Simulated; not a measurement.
## AlInSb2: 8 runs along one coordinate

System: AlInSb2 (4 atoms in the cell).
Method: DFT r2SCAN, scalar-relativistic, plane waves, PAW, no spin polarisation.

The 8 runs differ only in the geometry, by a shift of atoms along one path in a fixed cell. The shift s is measured from run 5: Sb4 moves along the Cartesian direction (0.00, −1.00, 0.00), and Al1, In2 and Sb3 with it in fixed proportion. The structure derives from a Materials Project entry.

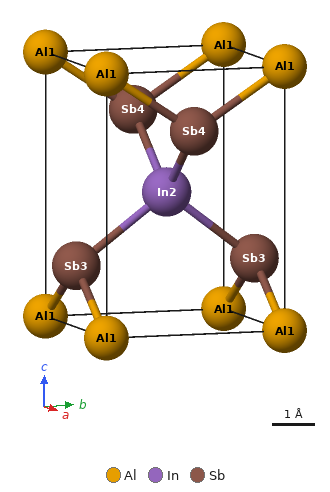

Figure 1. The structure of run 5 (ball-and-stick view of the cell of the calculation, set on other vectors, seen slightly off an axis; atoms are numbered from 1 in the order of the input). An atom can appear more than once, as a periodic image.

## Input of run 5
```yaml
crystal:
  lattice:
    - [4.4978524244, 0.0, 0.0]
    - [0.0, 4.4978524244, 0.0]
    - [0.0, 0.0, 6.3580304313]
  atoms:
    - { symbol: Al, position: [0.0, -0.0031580101, 0.0] }
    - { symbol: In, position: [0.5, 0.523948556, 0.5] }
    - { symbol: Sb, position: [0.0, 0.5031285814, 0.2330317749] }
    - { symbol: Sb, position: [0.5, -0.0250119367, 0.7669682251] }
basis:
  ecutwfc: 500
kpoints:
  mp_grid: { grid: [6, 6, 4] }
hamiltonian:
  xc: r2scan
scf:
  occupations: { method: gaussian, width: 0.05 }
output:
  forces: true
  stress: true
  eigenvalues: true
```

Command:
```bash
dft run input.yaml --threads 2 --pin off --max-ram 5120MiB --backend cpu --events-out ev --progress --plain --runs-dir out
```

Run 6 differs from it as follows:
```diff
-    - { symbol: Al, position: [0.0, -0.0031580101, 0.0] }
-    - { symbol: In, position: [0.5, 0.523948556, 0.5] }
-    - { symbol: Sb, position: [0.0, 0.5031285814, 0.2330317749] }
-    - { symbol: Sb, position: [0.5, -0.0250119367, 0.7669682251] }
+    - { symbol: Al, position: [0.0, -0.0052633502, 0.0] }
+    - { symbol: In, position: [0.5, 0.53991426, 0.5] }
+    - { symbol: Sb, position: [0.0, 0.5052143024, 0.2330317749] }
+    - { symbol: Sb, position: [0.5, -0.0416865611, 0.7669682251] }
```

## Results, with one run withheld

```csv
run,shift s of Sb4 (Å),"free energy per atom, from the lowest run given (meV)",pressure (GPa),gap on the mesh (eV),force along the path (eV/Å)
1,−0.4125,305.11,3.53,0.60,8.706
2,−0.2625,69.61,0.85,0.70,4.016
3,−0.0750,0.00,0.05,0.91,−0.976
4,−0.0375,13.76,0.21,0.84,−1.963
5,0.0000,36.88,0.47,0.77,−2.973
6,0.0750,?,?,?,?
7,0.1125,165.44,1.94,0.61,−6.240
8,0.1500,229.50,2.67,0.59,−7.438
```

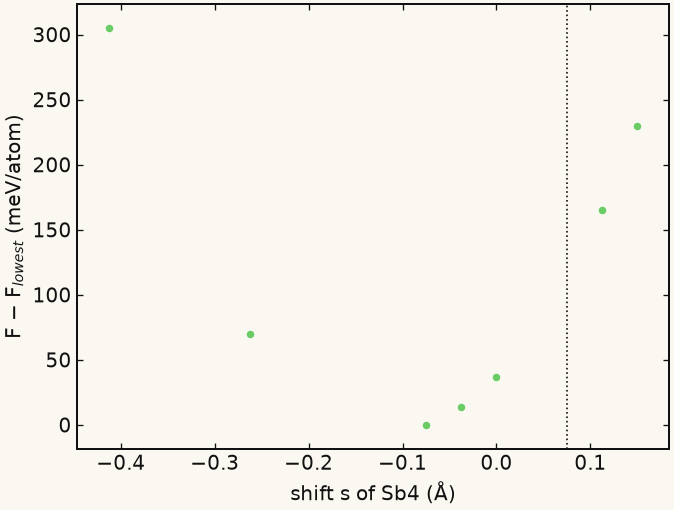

Figure 2. Free energy per atom of the runs given; the dotted line marks run 6.

What should run 6 give?

A cubic polynomial in the coordinate, fitted to the 7 runs given, misses them by at most 1.33 meV per atom. With x = s + 0.0750, it reads F = −1.2273 + 263.97 x + 3406.2 x² − 188.59 x³ (meV per atom). At run 6 it gives 114.37 meV per atom, and the run itself gives 112.31. The slope of the fit gives a force −dF/ds of −5.092 eV/Å along the path (summed over the atoms that move), and the printed forces give −5.102 eV/Å. The fit has its minimum at s = −0.1136 Å. The fit misses that run by 2.06 meV per atom. The gap on the mesh lies between 0.59 eV (run 8) and 0.91 eV (run 3); run 6 has 0.65 eV. These are gaps of this functional on this mesh, which can miss the band edges; they aren't the measured gap.

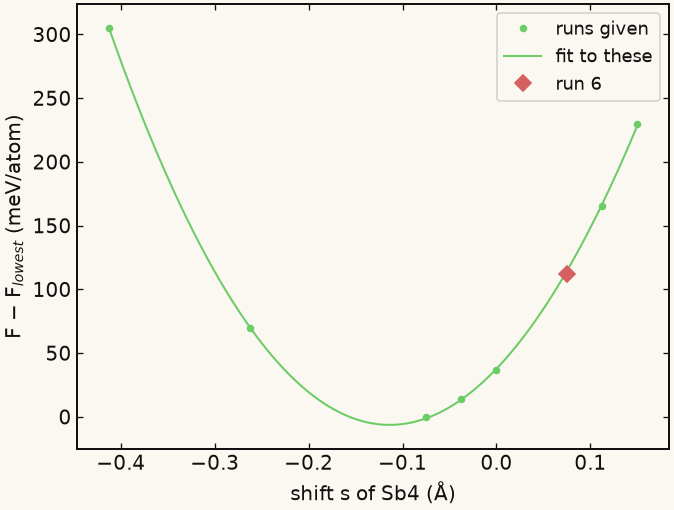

Figure 3. The fit and the withheld run.

## Output, shortened to warnings, some set-up lines, iterations and results (run 6)
```
Basis set: ecut = 500 eV, 3299 PW (Γ), exchange–correlation on 144×144×192 points (64 copies of the dense FFT grid, shifted against one another)
Symmetry: 2 space group operations
k-points: 56 of 144 (time reversal used)
Initial density: superposition of atomic densities (neutral atoms: chi_scale 0, normalization atom), corrected by the library's trained network
[...]
SCF iter   1: F=—  HF=-19150.980073 eV  |F-HF|=—  |Δ(HF+E_count)|=         —  Δρ=4.91e-3  dr2=2.44e-2  dr2_τ=1.37e-2  ethr=1.77e-3  ⟨swp⟩=8.2  Hψ=7763  notcnv=0
SCF iter   2: F=—  HF=-19151.003401 eV  |F-HF|=—  |Δ(HF+E_count)|=   2.33e-2  Δρ=2.29e-3  dr2=5.49e-3  dr2_τ=8.85e-5  ethr=5.31e-5  ⟨swp⟩=2.0  Hψ=2970  notcnv=0  defer=56
SCF iter   3: F=—  HF=-19151.003134 eV  |F-HF|=—  |Δ(HF+E_count)|=   2.67e-4  Δρ=5.95e-4  dr2=3.80e-4  dr2_τ=8.94e-6  ethr=1.19e-5  ⟨swp⟩=2.0  Hψ=1820  notcnv=0
SCF iter   4: F=—  HF=-19151.003176 eV  |F-HF|=—  |Δ(HF+E_count)|=   4.21e-5  Δρ=9.98e-5  dr2=1.79e-5  dr2_τ=5.12e-7  ethr=8.27e-7  ⟨swp⟩=2.0  Hψ=1978  notcnv=0
SCF iter   5: F=—  HF=-19151.003189 eV  |F-HF|=—  |Δ(HF+E_count)|=   1.32e-5  Δρ=2.09e-5  dr2=7.34e-7  dr2_τ=5.30e-8  ethr=3.88e-8  ⟨swp⟩=2.1  Hψ=2111  notcnv=0
SCF iter   6: F=-19151.003190 eV  HF=-19151.003190 eV  |F-HF|=3.39e-9  |Δ(HF+E_count)|=   4.19e-7  Δρ=7.06e-6  dr2=7.59e-8  dr2_τ=3.89e-9  ethr=2.17e-10  ⟨swp⟩=7.1  Hψ=7667  …
SCF 1 converged in 6 iterations: F = -19151.003190 eV  dr2 = 7.59e-8
SCF converged after 6 iterations
Free energy (F): -19151.003190 eV
Harris-Foulkes:  -19151.003190 eV  (|F-HF|=3.39e-9)
Internal energy: -19151.003190 eV  (E = F + TS)
E sigma→0 (E₀):  -19151.003190 eV
Fermi energy:    7.081513 eV
--- Per-component energies (eV) ---
  E_band       = -509.138746
  E_kinetic    = 678.792445
  E_local      = -5338.536437  (includes V_loc(G=0)·N_el)
  E_nonlocal   = 1105.695619
  E_hartree    = 2350.115581
  E_xc         = -491.246237
  E_vxc        = -341.698039  (∫ρ·V_xc dr)
  E_paw        = -13864.672085  (= ΣΔE_a)
  E_vpaw       = -1336.020501  (= ΣTr[D̂ρ^β])
  E_aug_tail   = 0.000006  (compensation charges beyond the density's cutoff)
  E_vtau       = 22.399996  (kinetic-family band-sum trace: ∫τ·v_τ [+ j·A + Jᵃ·Aᵃ] dr)
  E_ewald      = -3593.069592
  E_core_change = 1.917512  (= ΣΔE_core)
  E_smearing   = -0.000000  (= −TS)
  E_closure    = -0.000000  (closes the sum)
  Σ components = -19151.003190   (vs F -19151.003190, Δ=0.00e0)
--- Forces (eV/Å), atoms counted from 1 ---
  atom   1  Al     0.00000000     0.08145893    -0.10035793
  atom   2  In     0.00000000    -2.46071978    -1.16459602
  atom   3  Sb     0.00000000    -0.31690466     0.08997897
  atom   4  Sb     0.00000000     2.69616523     1.17497883
  max |Σ_I F_I| component: 3.86e-6 eV/Å
--- Stress (GPa, compression-positive) ---
       -0.285144       0.000000       0.000000
        0.000000       1.956169       3.439517
        0.000000       3.439494       2.328334
  P = ⅓ Tr σ = 1.3331 GPa (13.331 kbar)
```

Time and hardware: 8 timed runs behind this (r2SCAN single point; inputs of 4 atoms) took 24 to 25 s of wall time each (median 25 s), on 2 threads of Arm Neoverse V1. The hosts were shared with other jobs. The program was a development build.
